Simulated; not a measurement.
# C₃FN₃Sn: inputs that go wrong

4 inputs were typed for C₃FN₃Sn. Each is run as it stands; the log then has to tell whether the result can be used.

Computed with an electronic-structure code, Gaussian basis. Level: the settings change from run to run.

## 1. The molecule

The geometry comes from an earlier relaxation with PBE0-D4 in a triple-zeta def2 set; it is a stationary point, not always the lowest conformer. Sn takes a core potential in def2 sets; no spin-orbit term is included.

8 atoms, charge 0, spin multiplicity 1.

Atoms are counted from 1 here; the program's logs count them from 0.

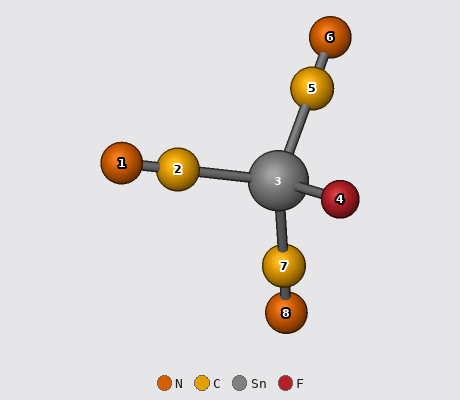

The structure; nitrogen orange, carbon amber, tin grey, fluorine red; atoms are numbered from 1 in the order of the file.

As a file:

```xyz
8
charge 0, multiplicity 1
N     2.4711    0.1975    1.9181
C     1.6586    0.1353    1.1055
Sn    0.1737    0.0200   -0.3345
F     1.0079    0.1593   -2.0198
C    -1.1629    1.5943   -0.1702
N    -1.9100    2.4630   -0.0628
C    -0.7999   -1.8075   -0.2718
N    -1.3464   -2.8190   -0.2204
```

## 2. Try 1

File in.yaml:

```yaml
crystal:
  periodic: [false, false, false]
  atoms:
    - {symbol: N, position_ang: [2.471097, 0.197535, 1.918133]}
    - {symbol: C, position_ang: [1.658567, 0.135325, 1.105505]}
    - {symbol: Sn, position_ang: [0.173689, 0.020018, -0.334490]}
    - {symbol: F, position_ang: [1.007881, 0.159336, -2.019843]}
    - {symbol: C, position_ang: [-1.162853, 1.594324, -0.170246]}
    - {symbol: N, position_ang: [-1.910036, 2.463007, -0.062792]}
    - {symbol: C, position_ang: [-0.799918, -1.807524, -0.271785]}
    - {symbol: N, position_ang: [-1.346428, -2.819020, -0.220382]}
basis:
  gaussian: {orbitals: def2-mTZVPP, fitting: {mean_field: cc-pVTZ-jkfit}}
magnetization: {spin_polarized: true, initial_magnetization: 2}
hamiltonian: {xc: {name: HF}, pseudopotentials: {relativity: none}}
correlation: {method: rpa}
scf: {lower_state_search: off}
```

Launch:

```
$ dft run in.yaml --threads 4 --pin off --events-out ev --progress --plain --max-ram 11315MiB
```

Log:

```text
Functional definition: HF
  name "HF"
  cite "Fock, Z. Phys. 61, 126 (1930) doi:10.1007/BF01340294"
  parent pbe
  exchange = exact_x
  correlation = 0
these checks for a lower state are left out or cut short: stability, starts, cluster_reference, orbital_swaps, neighbouring_geometries, increment
Error: <dir> the basis set cc-pVTZ-JKFIT has no functions for Sn
```

Wall time 0.1 s (4 threads of Arm Neoverse V1, shared host).

Diagnosis: Refused before any calculation. The fitting set named has no entry for an element of this molecule. Cure: leave the fitting key out, or name a set that covers all elements and suits the basis. The input also asks for charge 0 and multiplicity 3, not those of the species named; set them back first.

## 3. Try 2

File in.yaml:

```yaml
crystal:
  periodic: [false, false, false]
  atoms:
    - {symbol: N, position_ang: [2.471097, 0.197535, 1.918133]}
    - {symbol: C, position_ang: [1.658567, 0.135325, 1.105505]}
    - {symbol: Sn, position_ang: [0.173689, 0.020018, -0.334490]}
    - {symbol: F, position_ang: [1.007881, 0.159336, -2.019843]}
    - {symbol: C, position_ang: [-1.162853, 1.594324, -0.170246]}
    - {symbol: N, position_ang: [-1.910036, 2.463007, -0.062792]}
    - {symbol: C, position_ang: [-0.799918, -1.807524, -0.271785]}
    - {symbol: N, position_ang: [-1.346428, -2.819020, -0.220382]}
basis:
  gaussian: {orbitals: def2-mTZVP, fitting: {mean_field: cc-pVTZ-jkfit}, nuclear_model: gaussian}
total_charge: -2
hamiltonian: {xc: {name: PBE0}, dispersion: d4}
output: {forces: true}
```

Launched as before.

Log:

```text
Functional definition: PBE0
  name "PBE0"
  cite "Adamo & Barone, J. Chem. Phys. 110, 6158 (1999) doi:10.1063/1.478522"
  cite "Perdew, Burke & Ernzerhof, Phys. Rev. Lett. 77, 3865 (1996) doi:10.1103/PhysRevLett.77.3865"
  parent pbe
  parameter a = 0.25
  parameter kappa = 0.804
  parameter beta = 0.06672455060314922
  exchange = (1 - a)*pbe_x(kappa = kappa, mu = beta*pi^2/3) + a*exact_x
  correlation = pbe_c(beta = beta)
Error: <dir> the basis set cc-pVTZ-JKFIT has no functions for Sn
```

Run time: 0.1 s. Hardware: 4 threads of Arm Neoverse V1, shared host.

**Diagnosis.** The program refused the input. The fitting set named has no entry for an element of this molecule. Cure: leave the fitting key out, or name a set that covers all elements and suits the basis. The input also asks for charge -2 and multiplicity 1, not those of the species named; set them back first.

## 4. Try 3

File in.yaml:

```yaml
crystal:
  periodic: [false, false, false]
  atoms:
    - {symbol: N, position_ang: [5.738696, 0.752807, 4.376815]}
    - {symbol: C, position_ang: [4.099210, 0.704227, 2.859580]}
    - {symbol: Sn, position_ang: [1.092415, -0.700037, -0.408945]}
    - {symbol: F, position_ang: [2.449184, 0.411828, -4.513407]}
    - {symbol: C, position_ang: [-3.007587, 3.925812, -0.851263]}
    - {symbol: N, position_ang: [-3.946127, 5.840320, -0.048516]}
    - {symbol: C, position_ang: [-1.703602, -4.019066, -0.644068]}
    - {symbol: N, position_ang: [-3.558167, -6.260324, 0.201707]}
basis:
  gaussian: {orbitals: def2-mTZVP}
hamiltonian: {xc: {name: B97M-V}}
output: {forces: true}
```

Launched as before.

Log:

```text
Functional definition: B97M-V
  name "B97M-V"
  cite "Mardirossian & Head-Gordon, J. Chem. Phys. 142, 074111 (2015) doi:10.1063/1.4907719"
  cite "Becke, J. Chem. Phys. 107, 8554 (1997) doi:10.1063/1.475007"
  cite "Vydrov & Van Voorhis, J. Chem. Phys. 133, 244103 (2010) doi:10.1063/1.3521275"
  # Of w^i u^j: cxij and so on, Table III.
  parameter cx00 = 1.000
  parameter cx01 = 1.308
  parameter cx02 = 1.901
  parameter cx10 = 0.416
  parameter cx11 = 3.070
  parameter css00 = 1.000
  parameter css02 = -1.855
  parameter css10 = -5.668
  parameter css32 = -20.497
  parameter css42 = -20.364
  parameter cos00 = 1.000
  parameter cos01 = 1.573
  parameter cos03 = -6.298
  parameter cos10 = 2.535
  parameter cos32 = -6.427
  parameter b = 6.0
  parameter c = 0.01
  gx(w, u) = cx00 + cx01*u + cx02*u^2 + (cx10 + cx11*u)*w
  gss(w, u) = css00 + css02*u^2 + css10*w + (css32*w^3 + css42*w^4)*u^2
  gos(w, u) = cos00 + cos01*u + cos03*u^3 + cos10*w + cos32*w^3*u^2
  exchange = spin_sum(e_x_unif_s*gx(b97_w, b97_u_x))
  correlation = spin_sum(e_c_pw_mod_same_spin*gss(b97_w, b97_u_same))
      + integral(e_c_pw_mod_opposite_spin*gos(b97_w_opposite, b97_u_opposite)) + vv10(b, c)
1486 factors; their error is unknown
mean field evaluation 1: about -15979.2456 eV, gradient 1.7e2 eV
mean field evaluation 2: about -14882.1761 eV, gradient 3.7e2 eV
mean field evaluation 4: about -15024.5927 eV, gradient 3.1e2 eV
mean field evaluation 8: about -16081.6460 eV, gradient 1.1e1 eV
mean field evaluation 16: about -16083.4644 eV, gradient 3.1e0 eV
mean field evaluation 32: about -16083.5517 eV, gradient 1.2e-2 eV
mean field evaluation 64: about -16072.8914 eV, gradient 3.2e1 eV
mean field evaluation 96: about -16083.4161 eV, gradient 2.2e0 eV
Error: SIGTERM received: run cancelled behind 120 evaluations of the mean field
```

Wall time 91 s (4 threads of Arm Neoverse V1, shared host).

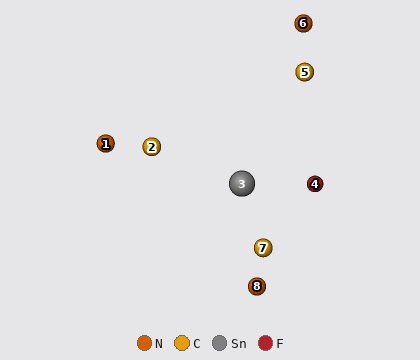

The geometry of this input.

**Diagnosis.** Time ran out. The geometry is stretched to more than twice its size. The shortest distance is 2.23 Å (N1–C2), against 1.15 Å in the relaxed molecule. Its coordinates are also moved off the relaxed structure (shortest distance 2.23 Å, against 1.15 Å), and have to be restored too. Fix: use the relaxed coordinates.

## 5. Try 4

File in.yaml:

```yaml
crystal:
  periodic: [false, false, false]
  atoms:
    - {symbol: N, position_ang: [2.471097, 0.197535, 1.918133]}
    - {symbol: C, position_ang: [1.658567, 0.135325, 1.105505]}
    - {symbol: Sn, position_ang: [0.173689, 0.020018, -0.334490]}
    - {symbol: F, position_ang: [1.007881, 0.159336, -2.019843]}
    - {symbol: C, position_ang: [-1.162853, 1.594324, -0.170246]}
    - {symbol: N, position_ang: [-1.910036, 2.463007, -0.062792]}
    - {symbol: C, position_ang: [-0.799918, -1.807524, -0.271785]}
    - {symbol: N, position_ang: [-1.346428, -2.819020, -0.220382]}
basis:
  gaussian: {orbitals: cc-pVTZ-PP}
total_charge: 1
magnetization: {spin_polarized: true, initial_magnetization: 1}
hamiltonian: {xc: {name: r2SCAN0}, dispersion: d4}
```

The command is unchanged.

Log:

```text
Functional definition: r2SCAN0
  name "r2SCAN0"
  cite "Bursch, Neugebauer, Ehlert & Grimme, J. Chem. Phys. 156, 134105 (2022) doi:10.1063/5.0086040"
  cite "Furness, Kaplan, Ning, Perdew & Sun, J. Phys. Chem. Lett. 11, 8208 (2020) doi:10.1021/acs.jpclett.0c02405"
  cite "Furness, Kaplan, Ning, Perdew & Sun, J. Phys. Chem. Lett. 11, 9248 (2020) doi:10.1021/acs.jpclett.0c03077"
  parent r2scan
  parameter a = 0.25
  parameter k0 = 0.174
  parameter k1 = 0.065
  parameter a1 = 4.9479
  exchange = (1 - a)*r2scan_x(k0 = k0, k1 = k1, a1 = a1) + a*exact_x
  correlation = r2scan_c
Error: <dir> the basis set cc-pVTZ-PP has no functions for N
```

It took 0.3 s on 4 threads of Arm Neoverse V1, shared host.

What is wrong: The program refused the input. The basis set is misnamed or doesn't suit the job. It also asks for charge 1 and multiplicity 2, another species or state than the molecule above. To mend it, name an orbital basis set that the library holds for every element here, and set charge and spin to those of the species named.

## 6. Summary

```tsv
try	level	ended	cause	time
1	RPA/def2-mTZVPP	refused	the fitting set named has no entry for an element of this molecule	0.1 s
2	PBE0/def2-mTZVP	refused	the fitting set named has no entry for an element of this molecule	0.1 s
3	B97M-V/def2-mTZVP	timeout	the geometry is stretched to more than twice its size	91 s
4	r2SCAN0/cc-pVTZ-PP	refused	the basis set is misnamed or doesn't suit the job	0.3 s
```

**Reading.** 3 refused, 1 timeout. A refusal costs next to no computing time.
